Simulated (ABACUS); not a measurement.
## Run report: Hf, band-structure run (part 1 of 2)

The run: band-structure run of Hf (P6₃/mmc, 2 atoms in the cell). Method and program: Kohn-Sham DFT of a periodic cell, PBE, SG15 ONCV 1.2 PBE, no spin polarisation (ABACUS 3.10.1).

The structure derives from an entry of the Crystallography Open Database. It belongs to a series of runs on one base structure; here: bands on the converged density.

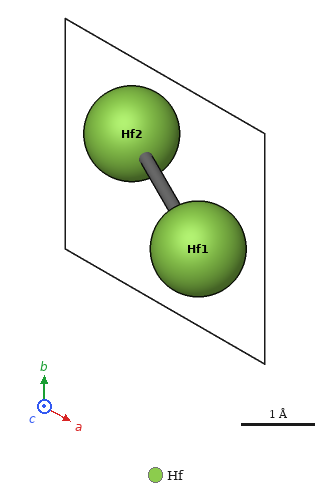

**Figure 1.** The input geometry (ball-and-stick view of the cell of the calculation, along the c axis; atoms are numbered from 1 in the order of the input).

Input file
```
INPUT_PARAMETERS
suffix              Hf
calculation         nscf
basis_type          lcao
pseudo_dir          ./
orbital_dir         ./
symmetry            -1
dft_functional      pbe
ecutwfc             100.0
pseudo_rcut         10
nspin               1
nbands              38
ks_solver           genelpa
smearing_method     fd
smearing_sigma      0.00367493
scf_thr             1e-07
scf_nmax            100
mixing_type         broyden
mixing_beta         0.7
init_chg            file
out_band            1
```

File STRU
```
ATOMIC_SPECIES
Hf 178.4900 Hf_ONCV_PBE-1.2.upf

NUMERICAL_ORBITAL
Hf_confined-atom_8au_4s3p3d2f.orb

LATTICE_CONSTANT
1.8897261246

LATTICE_VECTORS
3.1967000000 0.0000000000 0.0000000000
-1.5983500000 2.7684234083 0.0000000000
0.0000000000 0.0000000000 5.0578000000

ATOMIC_POSITIONS
Cartesian

Hf
0.0
2
1.5983500002 0.9228078027 3.7933500000 1 1 1
-0.0000000002 1.8456156056 1.2644500000 1 1 1
```

File KPT
```
K_POINTS
12
Line
0.00000000 0.00000000 0.00000000 10 // G
0.50000000 0.00000000 0.00000000 10 // M
0.33333333 0.33333333 0.00000000 10 // K
0.00000000 0.00000000 0.00000000 10 // G
0.00000000 0.00000000 0.50000000 10 // A
0.50000000 0.00000000 0.50000000 10 // L
0.33333333 0.33333333 0.50000000 10 // H
0.00000000 0.00000000 0.50000000 1 // A
0.50000000 0.00000000 0.50000000 10 // L
0.50000000 0.00000000 0.00000000 1 // M
0.33333333 0.33333333 0.00000000 10 // K
0.33333333 0.33333333 0.50000000 1 // H
```

Hardware: 4 threads of Intel Xeon (Sapphire Rapids), 16 GiB of memory available, shared host.

Run as:
```bash
OMP_NUM_THREADS=1 mpirun -np 4 abacus > log
```

The program's output
```
ABACUS v3.10.1

               Atomic-orbital Based Ab-initio Computation at UStc

 ------------------------------------------------------------------------------------

 READING GENERAL INFORMATION
                           global_out_dir = OUT.Hf/
                           global_in_card = INPUT
                               pseudo_dir = ./
                              orbital_dir = ./
                                    DSIZE = 4
                                    GSIZE = 1

 READING UNITCELL INFORMATION
                                    ntype = 1
                  lattice constant (Bohr) = 1.88973
              lattice constant (Angstrom) = 1

 READING ATOM TYPE 1
                               atom label = Hf
                      L=0, number of zeta = 4
                      L=1, number of zeta = 3
                      L=2, number of zeta = 3
                      L=3, number of zeta = 2
             number of atom for this type = 2

                        TOTAL ATOM NUMBER = 2
CARTESIAN COORDINATES ( UNIT =       1.889726124600 Bohr ).
    atom                   x                   y                   z     mag                  vx                  vy                  vz
tauc_Hf1            1.5983500002        0.9228078027        3.7933500000  0.0000        0.0000000000        0.0000000000        0.0000000000
tauc_Hf2           -0.0000000002        1.8456156056        1.2644500000  0.0000        0.0000000000        0.0000000000        0.0000000000

                          Volume (Bohr^3) = 302.06
                             Volume (A^3) = 44.7606

 Lattice vectors: (Cartesian coordinate: in unit of a_0)
              +3.1967                  +0                  +0
             -1.59835            +2.76842                  +0
                   +0                  +0             +5.0578
 Reciprocal vectors: (Cartesian coordinate: in unit of 2 pi/a_0)
            +0.312823           +0.180608                  -0
                   -0           +0.361216                  -0
                   +0                  -0           +0.197714
 The esolver type has been set to : ksdft_lcao

                PAO radial cut off (Bohr) = 10

 Read in pseudopotential file is Hf_ONCV_PBE-1.2.upf
                     pseudopotential type = NC
          exchange-correlation functional = PBE
                 nonlocal core correction = 0
                        valence electrons = 26
                                     lmax = 3
                           number of zeta = 0
                     number of projectors = 8
                           L of projector = 0
                           L of projector = 0
                           L of projector = 1
                           L of projector = 1
                           L of projector = 2
                           L of projector = 2
                           L of projector = 3
                           L of projector = 3
     initial pseudo atomic orbital number = 0

 SETUP THE ELECTRONS NUMBER
            electron number of element Hf = 26
      total electron number of element Hf = 52
            AUTOSET number of electrons:  = 52
                           occupied bands = 26
                                   NLOCAL = 84
                                   NBANDS = 38
                                   NBANDS = 38
                                   NLOCAL = 84

%%%%%%%%%%%%%%%%%%%%%%%%%%%%%%%%%%%%%%%%%%%%%%%%%%%%%%%%%%%%%%%%%%%%%%%%%%%%%%%%%%%%%%%%%%%%%%%%%%%%%%%%%%
 Warning: the number of valence electrons in pseudopotential > 4 for Hf: [Xe] 4f14 5d2 6s2
 Pseudopotentials with additional electrons can yield (more) accurate outcomes, but may be less efficient.
 If you're confident that your chosen pseudopotential is appropriate, you can safely ignore this warning.
%%%%%%%%%%%%%%%%%%%%%%%%%%%%%%%%%%%%%%%%%%%%%%%%%%%%%%%%%%%%%%%%%%%%%%%%%%%%%%%%%%%%%%%%%%%%%%%%%%%%%%%%%%

 SETUP THE PLANE WAVE BASIS
 energy cutoff for charge/potential (unit:Ry) = 400
            fft grid for charge/potential = [ 40, 40, 64 ]
                        fft grid division = [ 5, 5, 4 ]
        big fft grid for charge/potential = [ 8, 8, 16 ]
                                     nbxx = 256
                                     nrxx = 25600

 SETUP PLANE WAVES FOR CHARGE/POTENTIAL
                    number of plane waves = 40747
                         number of sticks = 1015

 PARALLEL PW FOR CHARGE/POTENTIAL
     PROC   COLUMNS(POT)             PW
        1            254          10188
        2            254          10186
        3            254          10188
        4            253          10185
 --------------- sum -------------------
        4           1015          40747
                            number of |g| = 1787
                                  max |g| = 36.1813
                                  min |g| = 0.130477

----------- Double Check Mixing Parameters Begin ------------
mixing_type: broyden
mixing_beta: 0.7
mixing_gg0: 1
mixing_gg0_min: 0.1
mixing_ndim: 8
----------- Double Check Mixing Parameters End ------------

 SETUP K-POINTS
                                    nspin = 1
                                   nkstot = 93
K-POINTS DIRECT COORDINATES
 KPOINTS    DIRECT_X    DIRECT_Y    DIRECT_Z  WEIGHT
       1  0.00000000  0.00000000  0.00000000  1.0000
       2  0.05000000  0.00000000  0.00000000  1.0000
       3  0.10000000  0.00000000  0.00000000  1.0000
       4  0.15000000  0.00000000  0.00000000  1.0000
       5  0.20000000  0.00000000  0.00000000  1.0000
       6  0.25000000  0.00000000  0.00000000  1.0000
       7  0.30000000  0.00000000  0.00000000  1.0000
       8  0.35000000  0.00000000  0.00000000  1.0000
       9  0.40000000  0.00000000  0.00000000  1.0000
      10  0.45000000  0.00000000  0.00000000  1.0000
      11  0.50000000  0.00000000  0.00000000  1.0000
      12  0.48333333  0.03333333  0.00000000  1.0000
      13  0.46666667  0.06666667  0.00000000  1.0000
      14  0.45000000  0.10000000  0.00000000  1.0000
      15  0.43333333  0.13333333  0.00000000  1.0000
      16  0.41666666  0.16666666  0.00000000  1.0000
      17  0.40000000  0.20000000  0.00000000  1.0000
      18  0.38333333  0.23333333  0.00000000  1.0000
      19  0.36666666  0.26666666  0.00000000  1.0000
      20  0.35000000  0.30000000  0.00000000  1.0000
      21  0.33333333  0.33333333  0.00000000  1.0000
      22  0.30000000  0.30000000  0.00000000  1.0000
      23  0.26666666  0.26666666  0.00000000  1.0000
      24  0.23333333  0.23333333  0.00000000  1.0000
      25  0.20000000  0.20000000  0.00000000  1.0000
      26  0.16666666  0.16666666  0.00000000  1.0000
      27  0.13333333  0.13333333  0.00000000  1.0000
      28  0.10000000  0.10000000  0.00000000  1.0000
      29  0.06666667  0.06666667  0.00000000  1.0000
      30  0.03333333  0.03333333  0.00000000  1.0000
[... 63 further k points ...]

           k-point number in this process = 93
       minimum distributed K point number = 93

[... K-POINTS CARTESIAN COORDINATES: 93 rows ...]

[... K-POINTS DIRECT COORDINATES: 93 rows ...]

 SETUP PLANE WAVES FOR WAVE FUNCTIONS
     energy cutoff for wavefunc (unit:Ry) = 100
              fft grid for wave functions = [ 40, 40, 64 ]
                    number of plane waves = 6399
                         number of sticks = 295

 PARALLEL PW FOR WAVE FUNCTIONS
     PROC   COLUMNS(POT)             PW
        1             74           1602
        2             73           1597
        3             74           1600
        4             74           1600
 --------------- sum -------------------
        4            295           6399

 SET NONLOCAL PSEUDOPOTENTIAL PROJECTORS
 max number of nonlocal projetors among all species is 8

 -------------------------------------------
 NONSELF-CONSISTENT
 -------------------------------------------

 SETUP SEARCHING RADIUS FOR PROGRAM TO SEARCH ADJACENT ATOMS
                  longest orb rcut (Bohr) = 8
   longest nonlocal projector rcut (Bohr) = 3.06
                     search radius (Bohr) = 22.1
              searching radius is (Bohr)) = 22.1
         searching radius unit is (Bohr)) = 1.89
                         PeriodicBoundary = 1
                        Radius(unit:lat0) = 11.7
                                   glayer = [ 6, 6, 4 ]
                             glayer_minus = [ 5, 5, 3 ]

Find the coordinate range of the input atom(unit:lat0).
                                  min_tau = [ -24, -12.9, -13.9 ]
                                  max_tau = [ 25.6, 15.7, 19 ]
                                BoxNumber = [ 11, 11, 7 ]

 SETUP EXTENDED REAL SPACE GRID FOR GRID INTEGRATION
                          real space grid = [ 40, 40, 64 ]
                 big cell numbers in grid = [ 8, 8, 16 ]
             meshcell numbers in big cell = [ 5, 5, 4 ]
                        extended fft grid = [ 13, 13, 14 ]
                dimension of extened grid = [ 35, 35, 45 ]
                            UnitCellTotal = 75
              Atom number in sub-FFT-grid = 2
    Local orbitals number in sub-FFT-grid = 84
                                ParaV.nnr = 200214
                                 init_chg = file
 try to read charge from file
 Read in the charge density: OUT.Hf//Hf-CHARGE-DENSITY.restart

 LCAO ALGORITHM --------------- ION=   1  ELEC=   1--------------------------------
[... levels at 93 k points of this process ...]

 Density error is 0.00000000000
----------------------------------------------------------
     Energy           Rydberg                 eV
----------------------------------------------------------
 E_KohnSham     -894.8784561977      -12175.4460217324
 E_KS(sigma->0) -894.8777514132      -12175.4364326465
 E_Harris       -894.8784561977      -12175.4460217324
 E_band         21.1293144247        287.4790710095
 E_one_elec     -291.0494512098      -3959.9309362266
 E_Hartree      206.1761288293       2805.1701436604
 E_xc           -76.8753096585       -1045.9422468700
 E_Ewald        -733.1284145895      -9974.7238041242
 E_entropy(-TS) -0.0014095691        -0.0191781719
 E_descf        0.0000000000         0.0000000000
 E_exx          0.0000000000         0.0000000000
 E_Fermi        1.7756386372         24.1588030549
----------------------------------------------------------

 charge density convergence is achieved
 final etot is -12175.446022 eV
 EFERMI = 24.158803055 eV
```

The ABACUS run behind this: 2 atoms in its input, one SCF iteration, on 4 MPI ranks of Intel Xeon Platinum 8488C (Sapphire Rapids).
